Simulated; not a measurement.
# Ta2Sn2O7 (Stannomicrolite): relaxation and properties, part 3 of 3

The task, for Ta2Sn2O7 (Stannomicrolite): relax cell and atoms.

DFT PBE, scalar-relativistic, plane waves, PAW.

### Step 4. The relaxation

input.yaml reads:

```yaml
crystal:
  lattice:
    - [0.0, 5.3535956071, 5.3535956071]
    - [5.3535956071, 0.0, 5.3535956071]
    - [5.3535956071, 5.3535956071, 0.0]
  atoms:
    - { symbol: Ta, position: [0.125, 0.125, 0.125] }
    - { symbol: Ta, position: [0.625, 0.125, 0.125] }
    - { symbol: Ta, position: [0.125, 0.125, 0.625] }
    - { symbol: Ta, position: [0.125, 0.625, 0.125] }
    - { symbol: Sn, position: [0.625, 0.625, 0.625] }
    - { symbol: Sn, position: [0.125, 0.625, 0.625] }
    - { symbol: Sn, position: [0.625, 0.625, 0.125] }
    - { symbol: Sn, position: [0.625, 0.125, 0.625] }
    - { symbol: O, position: [0.5, 0.5, 0.5] }
    - { symbol: O, position: [0.75, 0.75, 0.75] }
    - { symbol: O, position: [0.8129275454, 0.1870724546, 0.1870724546] }
    - { symbol: O, position: [0.4370724546, 0.0629275454, 0.4370724546] }
    - { symbol: O, position: [0.1870724546, 0.8129275454, 0.8129275454] }
    - { symbol: O, position: [0.0629275454, 0.4370724546, 0.0629275454] }
    - { symbol: O, position: [0.1870724546, 0.8129275454, 0.1870724546] }
    - { symbol: O, position: [0.4370724546, 0.4370724546, 0.0629275454] }
    - { symbol: O, position: [0.8129275454, 0.1870724546, 0.8129275454] }
    - { symbol: O, position: [0.0629275454, 0.0629275454, 0.4370724546] }
    - { symbol: O, position: [0.4370724546, 0.0629275454, 0.0629275454] }
    - { symbol: O, position: [0.1870724546, 0.1870724546, 0.8129275454] }
    - { symbol: O, position: [0.0629275454, 0.4370724546, 0.4370724546] }
    - { symbol: O, position: [0.8129275454, 0.8129275454, 0.1870724546] }
basis:
  ecutwfc: 420
kpoints:
  mp_grid: { grid: [6, 6, 6] }
hamiltonian:
  xc: pbe
scf:
  occupations: { method: gaussian, width: 0.02 }
output:
  forces: true
  stress: true
  eigenvalues: true
  write_density: true
  write_potential: true
  elf: true
  volumetric_format: npy
relax:
  adjacent_minimum: "off"
  f_tol: 0.005
  max_steps: 80
  cell: { stress_tol: 0.05 }
```

Launch:

```
dft run input.yaml --threads 8 --pin off --max-ram 22528MiB --backend cpu --events-out ev --progress --plain --runs-dir out
```

Output:

```text
Warning: RAYON_NUM_THREADS=8 ignored (pool sized by the plan → 8); use --threads N
Engine: dft, x86_64-unknown-linux-gnu
Pseudopotentials: kind: paw
Pseudopotential: Ta, paw, valence charge 13, recommended cutoff 420 eV (normal), Ta.paw
Pseudopotential: Sn, paw, valence charge 14, recommended cutoff 420 eV (normal), Sn.paw
Pseudopotential: O, paw, valence charge 6, recommended cutoff 420 eV (normal), O.paw
Functional definition: PBE
  parameter kappa = 0.804
  parameter beta = 0.06672455060314922
  exchange = pbe_x(kappa = kappa, mu = beta*pi^2/3)
  correlation = pbe_c(beta = beta)
Crystal: 22 atoms, lattice volume = 306.879 Å³
Basis set: ecut = 420 eV, 5985 PW (Γ), exchange–correlation on 108×108×108 points (8 copies of the dense FFT grid, shifted against one another)
Bands: 118, of which v1, the nominal top of the filled ones, is band 96 counted from 1 (95 counted from 0)
Symmetry: 48 space group operations
Space group: Fd-3m (ITA 227), of the structure as read, at distance tolerance 6.7e-5 Å
k-points: 16 of 216
Non-local potential: Ta, projectors of the file, l = 0: 3, l = 1: 2, l = 2: 2, l = 3: 1
Non-local potential: Sn, projectors of the file, l = 0: 2, l = 1: 2, l = 2: 2, l = 3: 2
Non-local potential: O, projectors of the file, l = 0: 2, l = 1: 2, l = 2: 1
PAW form: soft (Blöchl's): semilocal exchange-correlation on the pseudo side does not see the compensation charge
PAW one-centre angular grid: Ta, 590 points (default); XC on 64 Gauss nodes
PAW one-centre angular grid: Sn, 590 points (default); XC on 64 Gauss nodes
PAW one-centre angular grid: O, 110 points (default); XC on 64 Gauss nodes
Initial density: superposition of atomic densities (neutral atoms: chi_scale 0, normalization atom), corrected by the library's trained network
Initial wavefunctions: pseudopotential atomic-orbital guess
Functional: x = pbe(κ = 0.804, μ = 0.2195149727645171), c = pbe(β = 0.06672455060314922)
SCF iter   1: F=—  HF=-71784.021863 eV  |F-HF|=—  |Δ(HF+E_count)|=         —  Δρ=5.78e-3  dr2=2.04e-1  ethr=1.77e-3  ⟨swp⟩=6.0  Hψ=7449  notcnv=0  defer=9
preconditioner: auto → Resta (q_TF=auto, 2.523 Å⁻¹)  ε∞=4.6  [insulator: Δε(μ)=1.844 eV  Ē_g=14.220 eV  σ=0.020 eV  W_gap=1.00  n_scr=64 (ndim 8)  ℏωp=26.8 eV  f_vac=0.032  D(μ)=0.00/eV (n_scr^D=0)  ε∞_Penn≈4.6]
SCF iter   2: F=—  HF=-71783.982634 eV  |F-HF|=—  |Δ(HF+E_count)|=   3.92e-2  Δρ=3.62e-3  dr2=3.69e-2  ethr=1.06e-4  ⟨swp⟩=2.1  Hψ=3065  notcnv=0  defer=233
SCF iter   3: F=—  HF=-71783.975279 eV  |F-HF|=—  |Δ(HF+E_count)|=   7.36e-3  Δρ=1.23e-3  dr2=1.45e-2  ethr=1.92e-5  ⟨swp⟩=2.0  Hψ=2531  notcnv=0  defer=233
SCF iter   4: F=—  HF=-71783.971284 eV  |F-HF|=—  |Δ(HF+E_count)|=   3.99e-3  Δρ=5.46e-4  dr2=1.63e-3  ethr=7.53e-6  ⟨swp⟩=2.0  Hψ=2244  notcnv=0  defer=233
SCF iter   5: F=—  HF=-71783.970980 eV  |F-HF|=—  |Δ(HF+E_count)|=   3.04e-4  Δρ=3.59e-4  dr2=3.63e-4  ethr=8.48e-7  ⟨swp⟩=2.0  Hψ=2437  notcnv=0  defer=233
SCF iter   6: F=—  HF=-71783.970935 eV  |F-HF|=—  |Δ(HF+E_count)|=   4.48e-5  Δρ=8.23e-5  dr2=1.41e-5  ethr=1.89e-7  ⟨swp⟩=2.0  Hψ=2419  notcnv=0  defer=233
SCF iter   7: F=—  HF=-71783.970804 eV  |F-HF|=—  |Δ(HF+E_count)|=   1.31e-4  Δρ=2.05e-5  dr2=1.16e-6  ethr=7.32e-9  ⟨swp⟩=2.0  Hψ=2624  notcnv=0  defer=233
SCF iter   8: F=-71783.970806 eV  HF=-71783.970806 eV  |F-HF|=1.04e-7  |Δ(HF+E_count)|=   2.01e-6  Δρ=4.55e-6  dr2=6.37e-8  ethr=5.21e-11  ⟨swp⟩=13.8  Hψ=15018  notcnv=0
SCF 1 converged in 8 iterations: F = -71783.970806 eV  dr2 = 6.37e-8
relax step   1: F+E_penalty+E_count = -71783.97080640 eV  Δ(F+E_penalty+E_count) = +0.000e0 eV  max|allowed force component| = 1.212e-2 eV/Å  Δτ_max = 0.0000 Å  P = +0.477 GPa  Ω = 306.879 Å³  (8 SCF iters, dr2 threshold 1.00e-7 eV, accepted)
[... 12 lines left out ...]
relax step   2: F+E_penalty+E_count = -71783.96543786 eV  Δ(F+E_penalty+E_count) = +5.369e-3 eV  max|allowed force component| = 1.836e-2 eV/Å  Δτ_max = 0.0059 Å  P = -0.286 GPa  Ω = 308.596 Å³  energy of the carried Pulay correction = -6.158e-3 eV  (6 SCF iters, dr2 threshold 5.69e-7 eV, accepted)
[... 10 lines left out ...]
relax step   3: F+E_penalty+E_count = -71783.96890227 eV  Δ(F+E_penalty+E_count) = -3.464e-3 eV  max|allowed force component| = 9.314e-4 eV/Å  Δτ_max = 0.0028 Å  P = +0.006 GPa  Ω = 307.891 Å³  energy of the carried Pulay correction = -3.636e-3 eV  (6 SCF iters, dr2 threshold 2.05e-7 eV, accepted)
[... 9 lines left out ...]
relax step   4: F+E_penalty+E_count = -71783.97244850 eV  Δ(F+E_penalty+E_count) = -3.546e-3 eV  max|allowed force component| = 9.234e-4 eV/Å  Δτ_max = 0.0000 Å  P = +0.027 GPa  Ω = 307.891 Å³  stress off target by 2.67e-2 GPa  SCF on the basis re-selected at this cell (its energy is not comparable with the rows above)  (6 SCF iters)
basis re-selected at this cell: Δ(F+E_penalty+E_count) = -3.546e-3 eV, ΔP = +0.021 GPa vs the last step (what re-selecting the basis moved, of the pressure what is left beyond the Pulay correction that the steps carried, after the strain that the cell walked since its last selection, with what the two solves' SCF thresholds leave and, on support functions, any second-order correction that the steps lacked; it is no measure of the basis error at this ecutwfc). This SCF's stress stands 2.67e-2 GPa from its target on what of the cell is left free (relax.cell.stress_tol is 5.00e-2 GPa) and its largest allowed force component is 9.23e-4 eV/Å (relax.f_tol is 5.00e-3 eV/Å): within both
SCF converged after 6 iterations
Free energy (F): -71783.972448 eV
Harris-Foulkes:  -71783.972448 eV  (|F-HF|=4.07e-10)
Internal energy: -71783.972448 eV  (E = F + TS)
E sigma→0 (E₀):  -71783.972448 eV
Fermi energy:    11.066616 eV
--- Per-component energies (eV) ---
  E_band       = -1191.024939
  E_kinetic    = 4632.465401
  E_local      = -11394.130786  (includes V_loc(G=0)·N_el)
  E_nonlocal   = 592.567012
  E_hartree    = 4913.558129
  E_xc         = -3437.488523
  E_vxc        = -2515.682984  (∫ρ·V_xc dr)
  E_paw        = -52320.212437  (= ΣΔE_a)
  E_vpaw       = -2333.393511  (= ΣTr[D̂ρ^β])
  E_aug_tail   = 0.034174  (compensation charges beyond the density's cutoff)
  E_ewald      = -14770.765418
  E_smearing   = -0.000000  (= −TS)
  E_closure    = 0.000000  (closes the sum)
  Σ components = -71783.972448   (vs F -71783.972448, Δ=0.00e0)
--- Forces (eV/Å), atoms counted from 1 ---
  atom   1  Ta     0.00000000    -0.00000000    -0.00000000
  atom   2  Ta     0.00000000    -0.00000000     0.00000000
  atom   3  Ta     0.00000000     0.00000000    -0.00000000
  atom   4  Ta     0.00000000    -0.00000000    -0.00000000
  atom   5  Sn     0.00000000     0.00000000     0.00000000
  atom   6  Sn    -0.00000000     0.00000000    -0.00000000
  atom   7  Sn    -0.00000000     0.00000000     0.00000000
  atom   8  Sn    -0.00000000     0.00000000    -0.00000000
  atom   9  O      0.00000000     0.00000000     0.00000000
  atom  10  O     -0.00000000    -0.00000000    -0.00000000
  atom  11  O      0.00092342     0.00000000    -0.00000000
  atom  12  O     -0.00000000     0.00092342    -0.00000000
  atom  13  O     -0.00092342     0.00000000     0.00000000
  atom  14  O      0.00000000    -0.00092342     0.00000000
  atom  15  O     -0.00000000     0.00092342    -0.00000000
  atom  16  O     -0.00000000     0.00000000     0.00092342
  atom  17  O      0.00000000    -0.00092342    -0.00000000
  atom  18  O      0.00000000     0.00000000    -0.00092342
  atom  19  O     -0.00092342    -0.00000000     0.00000000
  atom  20  O     -0.00000000    -0.00000000     0.00092342
  atom  21  O      0.00092342    -0.00000000    -0.00000000
  atom  22  O     -0.00000000    -0.00000000    -0.00092342
  max |Σ_I F_I| component: 9.76e-18 eV/Å
--- Stress (GPa, compression-positive) ---
        0.026690      -0.000000      -0.000000
       -0.000000       0.026690      -0.000000
       -0.000000      -0.000000       0.026690
  P = ⅓ Tr σ = 0.0267 GPa (0.267 kbar)
--- Band table (eV; the first three rows and the last of 16) ---
  k-point 0: bands = ["-59.0967", "-59.0942", "-59.0942", "-59.0942", "-25.7068", "-25.6901", "-25.6901", "-25.6901", "-25.6835", "-25.6835", "-25.5927", "-25.5927", "-25.5927", "-25.5496", "-25.5496", "-25.5496", "-10.9125", "-10.7822", "-10.7822", "-10.7799", "-10.7799", "-10.7799", "-10.7466", "-10.7466", "-10.7466", "-10.6679", "-10.6679", "-10.6679", "-10.6574", "-10.6574", "-10.6136", "-10.6136", "-10.6136", "-10.6035", "-10.6035", "-10.6035", "-9.2894", "-8.6979", "-8.6979", "-8.6979", "-8.4354", "-8.4354", "-7.6397", "-7.6397", "-7.6369", "-7.6369", "-7.6369", "-7.6342", "-6.9468", "-6.5942", "2.6469", "2.6469", "2.6469", "2.8798", "3.1073", "3.1073", "3.1073", "3.3424", "3.3424", "3.3424", "5.2580", "5.2580", "5.2580", "5.6657", "5.6657", "5.6657", "5.6678", "5.9525", "5.9525", "5.9525", "6.3169", "6.3169", "6.5542", "6.5542", "6.5742", "6.5993", "6.5993", "6.5993", "6.7223", "6.7223", "6.7223", "6.7699", "6.7699", "6.7699", "6.9344", "6.9344", "6.9344", "7.0667", "7.0667", "7.0667", "7.6144", "7.6144", "7.6144", "10.0907", "10.0907", "10.0907", "11.8399", "11.8399", "12.2098", "12.2098", "12.2098", "12.4517", "12.4517", "12.4517", "12.7679", "13.5301", "13.5301", "13.6049", "13.7477", "13.7477", "13.7477", "14.4881", "14.4881", "14.4881", "15.1864", "15.1864", "15.1864", "16.3124"]
[... 3 lines left out ...]
--- Relaxed structure (3 steps of the walk, 3 accepted, 1 SCFs on fresh bases) ---
  F+E_penalty+E_count = -71783.97244850 eV   max|allowed force component| = 9.234e-4 eV/Å   (the final SCF, on the basis selected at the relaxed cell)
  cell:  # Å, volume = 307.8914 Å³
    - [-1.4012273090462876e-34, 5.35947810790693, 5.35947810790693]
    - [5.35947810790693, -1.2738430082238974e-35, 5.35947810790693]
    - [5.35947810790693, 5.35947810790693, -3.184607520559744e-35]
  atoms:
    - { symbol: Ta, position: [0.125, 0.125, 0.125] }
    - { symbol: Ta, position: [0.625, 0.125, 0.125] }
    - { symbol: Ta, position: [0.125, 0.125, 0.625] }
    - { symbol: Ta, position: [0.125, 0.625, 0.125] }
    - { symbol: Sn, position: [0.6250000000000001, 0.6250000000000001, 0.6250000000000001] }
    - { symbol: Sn, position: [0.12499999999999989, 0.6250000000000001, 0.625] }
    - { symbol: Sn, position: [0.6250000000000001, 0.6250000000000001, 0.12499999999999989] }
    - { symbol: Sn, position: [0.6250000000000001, 0.12499999999999989, 0.625] }
    - { symbol: O, position: [0.5, 0.5, 0.5] }
    - { symbol: O, position: [0.75, 0.75, 0.75] }
    - { symbol: O, position: [0.8132179858603212, 0.186782014139679, 0.186782014139679] }
    - { symbol: O, position: [0.43678201413967893, 0.06321798586032107, 0.436782014139679] }
    - { symbol: O, position: [0.1867820141396791, 0.8132179858603211, 0.8132179858603211] }
    - { symbol: O, position: [0.06321798586032101, 0.436782014139679, 0.06321798586032101] }
    - { symbol: O, position: [0.186782014139679, 0.8132179858603212, 0.186782014139679] }
    - { symbol: O, position: [0.43678201413967893, 0.43678201413967893, 0.06321798586032107] }
    - { symbol: O, position: [0.8132179858603211, 0.1867820141396791, 0.8132179858603211] }
    - { symbol: O, position: [0.06321798586032103, 0.06321798586032103, 0.436782014139679] }
    - { symbol: O, position: [0.436782014139679, 0.06321798586032101, 0.06321798586032101] }
    - { symbol: O, position: [0.18678201413967901, 0.18678201413967901, 0.8132179858603212] }
    - { symbol: O, position: [0.06321798586032107, 0.43678201413967893, 0.436782014139679] }
    - { symbol: O, position: [0.8132179858603211, 0.8132179858603211, 0.1867820141396791] }
```

Run time: 45 s. Hardware: 8 threads of Intel Xeon at 2.70GHz, shared host; peak memory 2 GiB.

Relaxation path:

| step | E - E(step 1) (eV/cell) | largest force component (eV/Å) | pressure (GPa) | volume (Å³) |
| --- | --- | --- | --- | --- |
| 1 | 0.0000 | 0.0121 | 0.48 | 306.88 |
| 2 | 0.0054 | 0.0184 | -0.29 | 308.60 |
| 3 | 0.0019 | 0.0009 | 0.01 | 307.89 |
| 4 | -0.0016 | 0.0009 | 0.03 | 307.89 |

Step 1 is the start. Step 4 repeats the geometry before it on a plane-wave basis chosen anew for that cell, so its energy need not be comparable with the rows above. The walk judges its steps with a correction for the finite basis (Pulay term) that this column leaves out, so accepted steps can climb here and lower ones be refused.

|  | before | after | change |
| --- | --- | --- | --- |
| a (Å) | 7.571 | 7.579 | +0.1 % |
| b (Å) | 7.571 | 7.579 | +0.1 % |
| c (Å) | 7.571 | 7.579 | +0.1 % |
| volume (Å³/atom) | 13.95 | 14.00 | +0.3 % |
| shortest distance (Å) | 2.006 | 2.007 | +0.1 % |
| space group (0.01 Å) | Fd-3m | Fd-3m | same |

The run keeps the 48 symmetry operations of the start, so it could not have lowered the symmetry.

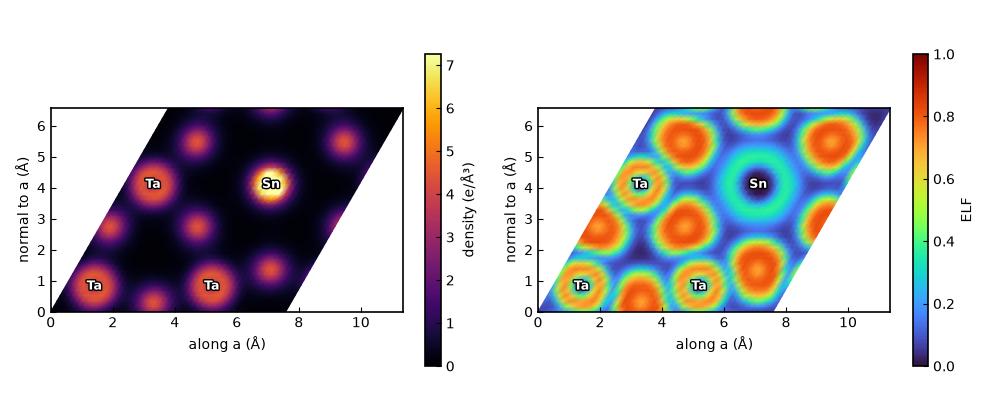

Density (left) and ELF (right) in a lattice plane of the grid's cell (edges 7.58 and 7.58 Å, at 0.125 of the third edge), which holds Ta and Sn. Only atoms in the plane are labelled; the density scale stops at 7.26 e/Å³. Both are smooth fields of the valence electrons: close to the nuclei they are not physical.

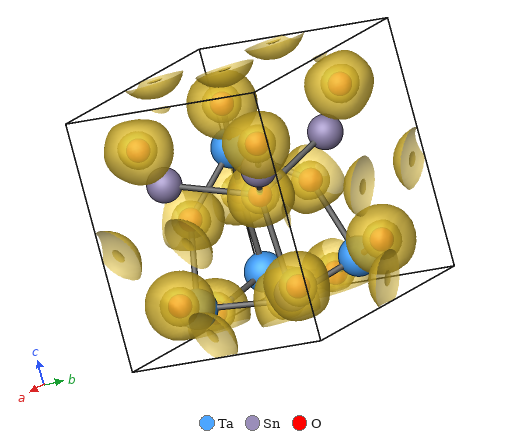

Surface of ELF = 0.77, drawn in one cell.

The highest ELF values outside the cores: 0.83 in the shell around O, 0.6 Å from O.

### Step 5. Summary of results

The summary covers parts 1 to 3. Changes of volume or cell count from the first structure of part 1.

```
                                                               quantity                                                                         value
                                            relaxed cell (conventional)  a = 10.719 Å, b = 10.719 Å, c = 10.719 Å, α = 90.00°, β = 90.00°, γ = 90.00°
                                                   space group (0.01 Å)                                                               Fd-3m (No. 227)
                                                                 volume                                                                 14.00 Å³/atom
formation energy (elements from runs with the same settings, not shown)                                                                 -2.21 eV/atom
```

What this shows: Relaxation raised the volume by 7.3 %. A measured lattice constant a of Ta2Sn2O7 is 10.475 Å (powder; quoted in “Trends in Bandgap of Epitaxial A2B2O7 (A = Sn, Pb; B = Nb, Ta) Films Fabricated by Pulsed Laser Deposition”, 2022, arxiv:2207.00434); the calculated 10.719 Å misses it by +2.3 %. That is the cell relaxed with PBE, without thermal expansion or zero-point motion. Spin-orbit coupling is left out, which matters for the bands of Ta.
